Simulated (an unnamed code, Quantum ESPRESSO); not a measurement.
# K2S (Fm-3m): Raman and infrared activity, part 2 of 3

Which lines does K2S (Fm-3m) show in Raman and infrared spectra?

Quantum ESPRESSO 8.0 development, patched; DFT LDA, scalar-relativistic, plane waves, PseudoDojo norm-conserving pseudopotentials.

So far. Step 2 (A first look): A gap of 2.1 eV opens on this mesh, so the crystal is taken as an insulator; the start stands at -1.7 GPa. Step 4 (Ground state): The cell stands at -0.055 GPa, close enough for phonons. The relaxed cell has a = 7.186 Å (conventional setting).

## (5) Linear response at Γ

At q = 0 one unit cell holds all displacements; symmetry groups them into irreducible representations that are solved one by one. The response to a field gives ε∞ and the Born charges, which polar modes need. Third-order response adds the Raman tensors.

Contents of ph.in:

```
phonons
 &inputph
    prefix='x',
    outdir='./tmp',
    fildyn='g.dyn',
    tr2_ph=1.0d-18,
    epsil=.true.,
    lraman=.true.,
    elop=.true.,
 /
0.000000000000 0.000000000000 0.000000000000
```

On the command line:

```sh
$ OMP_NUM_THREADS=1 mpirun -n 4 ph.x -nk 4 -in ph.in > ph.out
```

The log of the run:

```text
[banners, grids, parts of the stress and lines that vanish by symmetry left out]
[banner, memory and clock lines left out]
Program PHONON v.8.0dev

[...]
(   1q-points):
[...]
Exchange-correlation= PW
                           (   1   4   0   0   0   0   0)
[...]
kinetic-energy cut-off    =      64.0000  Ry
     charge density cut-off    =     256.0000  Ry
     convergence threshold     =      1.0E-18
[...]
Exchange-correlation= PW
                           (   1   4   0   0   0   0   0)
[...]
q = (   0.0000000   0.0000000   0.0000000 )
     49 Sym.Ops. (with q -> -q+G )
     G cutoff = 1195.8048  (  43407 G-vectors)     FFT grid: ( 50, 50, 50)
     number of k points=    16
[...]
Mode symmetry, O_h (m-3m)  point group:
[...]
Dielectric constant
[...]
End of electric fields calculation
          Dielectric constant in cartesian axis
          (       3.241691790       0.000000000       0.000000000 )
          (       0.000000000       3.241691790      -0.000000000 )
          (       0.000000000      -0.000000000       3.241691790 )
          Effective charges (d Force / dE) in cartesian axis without acoustic sum rule applied (asr)
           atom    1  K     Mean Z*:        0.94867
      Ex  (        0.94867       -0.00000       -0.00000 )
      Ey  (       -0.00000        0.94867       -0.00000 )
      Ez  (       -0.00000       -0.00000        0.94867 )
           atom    2  K     Mean Z*:        0.94867
      Ex  (        0.94867        0.00000        0.00000 )
      Ey  (        0.00000        0.94867        0.00000 )
      Ez  (        0.00000        0.00000        0.94867 )
           atom    3  S     Mean Z*:       -1.89840
      Ex  (       -1.89840       -0.00000        0.00000 )
      Ey  (       -0.00000       -1.89840       -0.00000 )
      Ez  (        0.00000       -0.00000       -1.89840 )
          Effective charges Sum: Mean:       -0.00106
[...]
Effective charges (d Force / dE) in cartesian axis with asr applied:
           atom    1  K     Mean Z*:        0.94902
[...]
atom    2  K     Mean Z*:        0.94902
[...]
atom    3  S     Mean Z*:       -1.89805
[...]
Dielectric constant from finite-differences
          (       3.241824131      -0.000000000      -0.000000000 )
          (      -0.000000000       3.241824131      -0.000000000 )
          (      -0.000000000      -0.000000000       3.241824131 )
[...]
(       0.000000000      -0.000000000       0.000000000 )
          (      -0.000000000       0.000000000       0.000000000 )
          (       0.000000000       0.000000000      -0.000000000 )
          (       0.000000000       0.000000000       0.000000000 )
          (      -0.000000000      -0.000000000       0.000000000 )
          (       0.000000000       0.000000000       0.000000000 )
          (       0.000000000       0.000000000       0.000000000 )
          (       0.000000000       0.000000000      -0.000000000 )
[...]
(       0.000000000      -0.000000000       0.000000000 )
          (       0.000000000       0.000000000      -0.000000000 )
          (       0.000000000      -0.000000000       0.000000000 )
          (       0.000000000      -0.000000000       0.000000000 )
          (       0.000000000       0.000000000      -0.000000000 )
[...]
Representation #   1 modes #   1   2   3
[...]
End of self-consistent calculation
     Convergence has been achieved
     Representation #   2 modes #   4   5   6
[...]
End of self-consistent calculation
     Convergence has been achieved
     Representation #   3 modes #   7   8   9
[...]
End of self-consistent calculation
     Convergence has been achieved
[...]
Dielectric constant in cartesian axis
          (       3.241691790       0.000000000       0.000000000 )
          (       0.000000000       3.241691790      -0.000000000 )
          (       0.000000000      -0.000000000       3.241691790 )
          Effective charges (d Force / dE) in cartesian axis without acoustic sum rule applied (asr)
           atom    1  K     Mean Z*:        0.94867
      Ex  (        0.94867       -0.00000       -0.00000 )
      Ey  (       -0.00000        0.94867       -0.00000 )
      Ez  (       -0.00000       -0.00000        0.94867 )
           atom    2  K     Mean Z*:        0.94867
      Ex  (        0.94867        0.00000        0.00000 )
      Ey  (        0.00000        0.94867        0.00000 )
      Ez  (        0.00000        0.00000        0.94867 )
           atom    3  S     Mean Z*:       -1.89840
      Ex  (       -1.89840       -0.00000        0.00000 )
      Ey  (       -0.00000       -1.89840       -0.00000 )
      Ez  (        0.00000       -0.00000       -1.89840 )
          Effective charges Sum: Mean:       -0.00106
[...]
Effective charges (d Force / dE) in cartesian axis with asr applied:
           atom    1  K     Mean Z*:        0.94902
[...]
atom    2  K     Mean Z*:        0.94902
[...]
atom    3  S     Mean Z*:       -1.89805
[...]
q = (    0.000000000   0.000000000   0.000000000 )
[...]
freq (    1) =       0.022774 [THz] =       0.759670 [cm-1]
     freq (    2) =       0.022774 [THz] =       0.759670 [cm-1]
     freq (    3) =       0.022774 [THz] =       0.759670 [cm-1]
     freq (    4) =       4.015237 [THz] =     133.933895 [cm-1]
     freq (    5) =       4.015237 [THz] =     133.933895 [cm-1]
     freq (    6) =       4.015237 [THz] =     133.933895 [cm-1]
     freq (    7) =       5.457166 [THz] =     182.031469 [cm-1]
     freq (    8) =       5.457166 [THz] =     182.031469 [cm-1]
     freq (    9) =       5.457166 [THz] =     182.031469 [cm-1]
[...]
Mode symmetry, O_h (m-3m)  point group:
     freq (   1-   3) =          0.8  [cm-1]   --> T_1u G_15  G_4- I
     freq (   4-   6) =        133.9  [cm-1]   --> T_2g G_25' G_5+ R
     freq (   7-   9) =        182.0  [cm-1]   --> T_1u G_15  G_4- I
```

Read from the output:

```
miss of the charge sum rule                                       : 0.001060 e
largest acoustic frequency at the zone centre before the sum rule : 0.76 cm⁻¹
highest optical zone-centre mode (no LO-TO term)                  : 182.0 cm⁻¹
lowest optical zone-centre mode                                   : 133.9 cm⁻¹
mean high-frequency dielectric constant                           : 3.242
largest Born charge in size (third of the trace)                  : 1.898 e
```

Born charge (rows field, columns displacement), before the sum rule (e), principal values of the symmetric part by kind of site:

| atom | atoms with these values | low | middle | high | mean |
| --- | --- | --- | --- | --- | --- |
| K1 | 2 | 0.95 | 0.95 | 0.95 | 0.95 |
| S3 | 1 | -1.90 | -1.90 | -1.90 | -1.90 |

In full for K1:

```
0.95 0.00 0.00
0.00 0.95 0.00
0.00 0.00 0.95
```

High-frequency dielectric tensor:

```
3.24 0.00 0.00
0.00 3.24 0.00
0.00 0.00 3.24
```

The acoustic modes at Γ come out as far as 0.8 cm⁻¹ from zero, where they should vanish, a small numerical error; the Born charges miss their sum rule by 0.0011 e, which is good.

## (6) Modes with the sum rule

A rigid shift of the crystal must cost nothing, but grids and finite bases break this; the acoustic sum rule is imposed before the matrix is diagonalised again. With Born charges the intensities follow, and the static dielectric tensor.

Contents of dynmat.in:

```
 &input
    fildyn='g.dyn',
    asr='simple',
    fileig='dynmat.eig',
    lperm=.true.,
 /
```

On the command line:

```sh
$ dynmat.x -in dynmat.in > dynmat.out
```

The log of the run:

```text
[banner, memory and clock lines left out]
Program DYNMAT v.8.0dev

     Reading Dynamical Matrix from file g.dyn
     ...Force constants read
     ...epsilon and Z* read
     ...Raman cross sections read
     A direction for q was not specified:TO-LO splitting will be absent

     Polarizability (A^3 units)
     multiply by 0.572334 for Clausius-Mossotti correction (not under assume_isolated = 'mt')
        16.549297    0.000000    0.000000
         0.000000   16.549297   -0.000000
         0.000000   -0.000000   16.549297

     IR activities are in (D/A)^2/amu units
     Raman activities are in A^4/amu units
     multiply Raman by 0.107300 for Clausius-Mossotti correction (not under assume_isolated = 'mt')

# mode   [cm-1]    [THz]      IR          Raman   depol.fact
    1      0.00    0.0000    0.0000         0.0000    0.4804
    2      0.00    0.0000    0.0000         0.0000    0.6441
    3      0.00    0.0000    0.0000         0.0000    0.7420
    4    133.93    4.0152    0.0000         0.0157    0.7500
    5    133.93    4.0152    0.0000         0.0157    0.7500
    6    133.93    4.0152    0.0000         0.0157    0.7500
    7    182.03    5.4571    3.6554         0.0000    0.7210
    8    182.03    5.4571    3.6554         0.0000    0.4804
    9    182.03    5.4571    3.6554         0.0000    0.6767

Electronic dielectric permittivity tensor (relative, adimensional)
         3.241692    0.000000    0.000000
         0.000000    3.241692   -0.000000
         0.000000   -0.000000    3.241692

 ... with zone-center polar mode contributions
         5.777918   -0.000000    0.000000
        -0.000000    5.777918    0.000000
         0.000000    0.000000    5.777918

 )
 **************************************************************************
```

This step gave:

- mean static dielectric constant: 5.778

Unit eigenvectors of the mass-weighted matrix after the sum rule; no LO-TO term. The modes at Γ (shares of kinetic energy by element, %):

| mode | frequency (cm⁻¹) | symmetry | K % | S % |
| --- | --- | --- | --- | --- |
| 1 | 0.0 | acoustic | 71 | 29 |
| 2 | 0.0 | acoustic | 71 | 29 |
| 3 | 0.0 | acoustic | 71 | 29 |
| 4 | 133.9 | T2g | 100 | 0 |
| 5 | 133.9 | T2g | 100 | 0 |
| 6 | 133.9 | T2g | 100 | 0 |
| 7 | 182.0 | T1u | 29 | 71 |
| 8 | 182.0 | T1u | 29 | 71 |
| 9 | 182.0 | T1u | 29 | 71 |

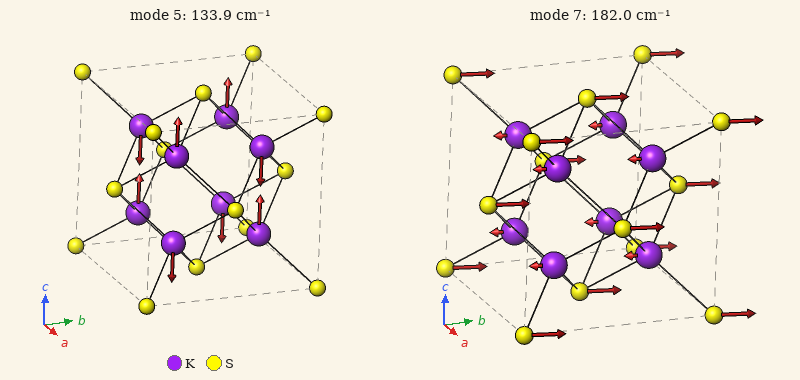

Displacement patterns of modes 5 and 7 at Γ; arrows are exaggerated. Some periodic images of atoms are drawn too.

Degenerate modes summed, no LO-TO term. Lines of the infrared spectrum (strongest = 100):

| position (cm⁻¹) | lines merged | label | IR intensity, relative |
| --- | --- | --- | --- |
| 134 | 3 | T2g | 0.0 |
| 182 | 3 | T1u | 100 |

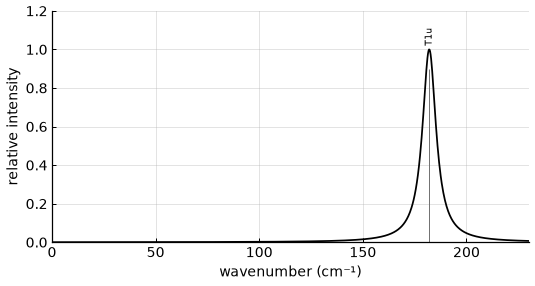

The infrared spectrum, broadened with Lorentzians of width 8 cm⁻¹; bars mark the lines.

Degenerate modes summed. Raman lines, with heights relative to the strongest:

| position (cm⁻¹) | lines merged | label | Raman activity, relative |
| --- | --- | --- | --- |
| 134 | 3 | T2g | 100 |
| 182 | 3 | T1u | 0.0 |

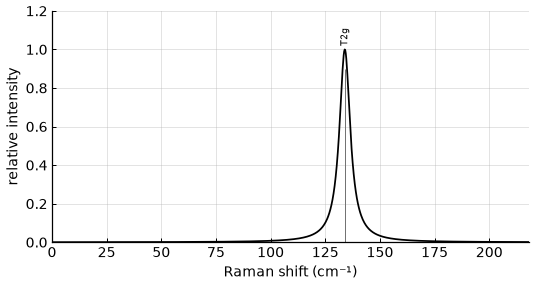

The Raman spectrum, broadened with Lorentzians of width 6 cm⁻¹; bars mark the lines.

Static dielectric tensor (ions relaxed, fixed cell):

```
5.78 0.00 0.00
0.00 5.78 0.00
0.00 0.00 5.78
```

The rule moves no optical mode by more than 0.1 cm⁻¹.

## (7) Sum rules set otherwise: a sum rule for molecules or wires on a crystal

This rule also removes rotations, which suits molecules and not a crystal; it is tried to see the harm.

Contents of dynmat.in:

```
 &input
    fildyn='g.dyn',
    asr='zero-dim',
    fileig='dynmat.eig',
    lperm=.true.,
 /
```

On the command line:

```sh
$ dynmat.x -in dynmat.in > dynmat.out
```

The log of the run:

```text
[banner, memory and clock lines left out]
Program DYNMAT v.8.0dev

     Reading Dynamical Matrix from file g.dyn
     ...Force constants read
     ...epsilon and Z* read
     ...Raman cross sections read
     Warning: this looks like a crystal, not a molecule in a box: use asr = 'crystal'
     The molecule is taken as linear (straight within 1e-3 of its length): two rotations are removed
     Acoustic Sum Rule: || Z*(ASR) - Z*(orig)|| =    1.058223E-03
     Acoustic Sum Rule: ||dyn(ASR) - dyn(orig)||=    1.062682E-01
     Message from routine dynmat:
     WARNING: the charges keep any dipole. Ignore the strengths of the modes set to zero; with q typed a rigid rotation may get a frequency
     A direction for q was not specified:TO-LO splitting will be absent

     Polarizability (A^3 units)
     multiply by 0.572334 for Clausius-Mossotti correction (not under assume_isolated = 'mt')
        16.549297    0.000000    0.000000
         0.000000   16.549297   -0.000000
         0.000000   -0.000000   16.549297

     IR activities are in (D/A)^2/amu units
     Raman activities are in A^4/amu units
     multiply Raman by 0.107300 for Clausius-Mossotti correction (not under assume_isolated = 'mt')

# mode   [cm-1]    [THz]      IR          Raman   depol.fact
    1     -0.00   -0.0000    1.4551         0.0054    0.7500
    2     -0.00   -0.0000    0.2212         0.0008    0.7500
    3      0.00    0.0000    0.0612         0.0002    0.7500
    4      0.00    0.0000    0.5156         0.0019    0.7500
    5      0.00    0.0000    1.6779         0.0062    0.7500
    6    133.93    4.0152    0.0000         0.0157    0.7500
    7    155.11    4.6500    1.6899         0.0085    0.7500
    8    155.11    4.6500    1.6899         0.0085    0.7500
    9    182.03    5.4572    3.6554         0.0000    0.7500

Electronic dielectric permittivity tensor (relative, adimensional)
         3.241692    0.000000    0.000000
         0.000000    3.241692   -0.000000
         0.000000   -0.000000    3.241692

 ... with zone-center polar mode contributions
         5.163658   -0.307113   -0.307113
        -0.307113    5.163658    0.307113
        -0.307113    0.307113    5.163658
```

The program raised no error, yet the settings are not those of a careful run.

The fault: a sum rule for molecules or wires on a crystal; 2 optical modes are projected out to zero frequency, as if they were rotations, and the static dielectric tensor is spoilt.

For a crystal the rule has to be 'simple' or 'crystal'.

Zone-centre frequencies as printed; negative means imaginary. Modes:

| mode | frequency (cm⁻¹) |
| --- | --- |
| 1 | 0 |
| 2 | 0 |
| 3 | 0 |
| 4 | 0 |
| 5 | 0 |
| 6 | 133.9 |
| 7 | 155.1 |
| 8 | 155.1 |
| 9 | 182 |

## (8) Sum rules set otherwise (asr no)

Without the rule the raw error of the acoustic modes shows.

Contents of dynmat.in:

```
 &input
    fildyn='g.dyn',
    asr='no',
    fileig='dynmat.eig',
    lperm=.true.,
 /
```

On the command line:

```sh
$ dynmat.x -in dynmat.in > dynmat.out
```

The log of the run:

```text
[banner, memory and clock lines left out]
Program DYNMAT v.8.0dev

     Reading Dynamical Matrix from file g.dyn
     ...Force constants read
     ...epsilon and Z* read
     ...Raman cross sections read
     A direction for q was not specified:TO-LO splitting will be absent

     Polarizability (A^3 units)
     multiply by 0.572334 for Clausius-Mossotti correction (not under assume_isolated = 'mt')
        16.549297    0.000000    0.000000
         0.000000   16.549297   -0.000000
         0.000000   -0.000000   16.549297

     IR activities are in (D/A)^2/amu units
     Raman activities are in A^4/amu units
     multiply Raman by 0.107300 for Clausius-Mossotti correction (not under assume_isolated = 'mt')

# mode   [cm-1]    [THz]      IR          Raman   depol.fact
    1      0.76    0.0228    0.0000         0.0000    0.7333
    2      0.76    0.0228    0.0000         0.0000    0.4923
    3      0.76    0.0228    0.0000         0.0000    0.6698
    4    133.93    4.0152    0.0000         0.0157    0.7500
    5    133.93    4.0152    0.0000         0.0157    0.7500
    6    133.93    4.0152    0.0000         0.0157    0.7500
    7    182.03    5.4572    3.6556         0.0000    0.6567
    8    182.03    5.4572    3.6556         0.0000    0.7394
    9    182.03    5.4572    3.6556         0.0000    0.4893

Electronic dielectric permittivity tensor (relative, adimensional)
         3.241692    0.000000    0.000000
         0.000000    3.241692   -0.000000
         0.000000   -0.000000    3.241692

 ... with zone-center polar mode contributions
         5.778007   -0.000000    0.000000
        -0.000000    5.778007   -0.000000
         0.000000   -0.000000    5.778007

 )
 **************************************************************************
```

Zone-centre frequencies as printed; negative means imaginary. Modes:

| mode | frequency (cm⁻¹) |
| --- | --- |
| 1 | 0.76 |
| 2 | 0.76 |
| 3 | 0.76 |
| 4 | 133.9 |
| 5 | 133.9 |
| 6 | 133.9 |
| 7 | 182 |
| 8 | 182 |
| 9 | 182 |

Against the first rule no mode moves by more than 0.8 cm⁻¹.

## (9) Modes along a direction of q (1 0 0)

A longitudinal polar mode sets up a macroscopic field that stiffens it; the term hangs on the direction from which q goes to zero.

Contents of dynmat.in:

```
 &input
    fildyn='g.dyn',
    asr='simple',
    fileig='dynmat.eig',
    q(1)=1.0,
    q(2)=0.0,
    q(3)=0.0,
 /
```

On the command line:

```sh
$ dynmat.x -in dynmat.in > dynmat.out
```

The log of the run:

```text
[banner, memory and clock lines left out]
Program DYNMAT v.8.0dev

     Reading Dynamical Matrix from file g.dyn
     ...Force constants read
     ...epsilon and Z* read
     ...Raman cross sections read

     Polarizability (A^3 units)
     multiply by 0.572334 for Clausius-Mossotti correction (not under assume_isolated = 'mt')
        16.549297    0.000000    0.000000
         0.000000   16.549297   -0.000000
         0.000000   -0.000000   16.549297

     IR activities are in (D/A)^2/amu units
     Raman activities are in A^4/amu units
     multiply Raman by 0.107300 for Clausius-Mossotti correction (not under assume_isolated = 'mt')

# mode   [cm-1]    [THz]      IR          Raman   depol.fact
    1     -0.00   -0.0000    0.0000         0.0000    0.6601
    2     -0.00   -0.0000    0.0000         0.0000    0.6763
    3      0.00    0.0000    0.0000         0.0000    0.4804
    4    133.93    4.0152    0.0000         0.0157    0.7500
    5    133.93    4.0152    0.0000         0.0157    0.7500
    6    133.93    4.0152    0.0000         0.0157    0.7500
    7    182.03    5.4571    3.6554         0.0000    0.7482
    8    182.03    5.4571    3.6554         0.0000    0.4804
    9    243.02    7.2856    3.6554         0.0000    0.5444

[end of the log left out, with the tail of the file of modes that dynmat.x writes under the same name]
```

This step gave:

```
highest mode moved by the LO-TO term : 243.0 cm⁻¹
```

Zone-centre frequencies as printed; negative means imaginary. Modes:

| mode | frequency (cm⁻¹) |
| --- | --- |
| 1 | 0 |
| 2 | 0 |
| 3 | 0 |
| 4 | 133.9 |
| 5 | 133.9 |
| 6 | 133.9 |
| 7 | 182 |
| 8 | 182 |
| 9 | 243 |

The field moves one mode, from 182 to 243 cm⁻¹; the others stay.

(Continued in part 3 of 3.)

[Host names and launcher messages were left out of these logs when they were recorded.]

[Logs are printed without paths, hosts, clocks, repeated set-up lines and the standing remarks that a program may print on its own settings, such as how far it seeks lower states.]

[Hosts, paths, dates, database ids (printed as entryN), source tags and the programs' standing remarks are cut or masked in the printed files.]
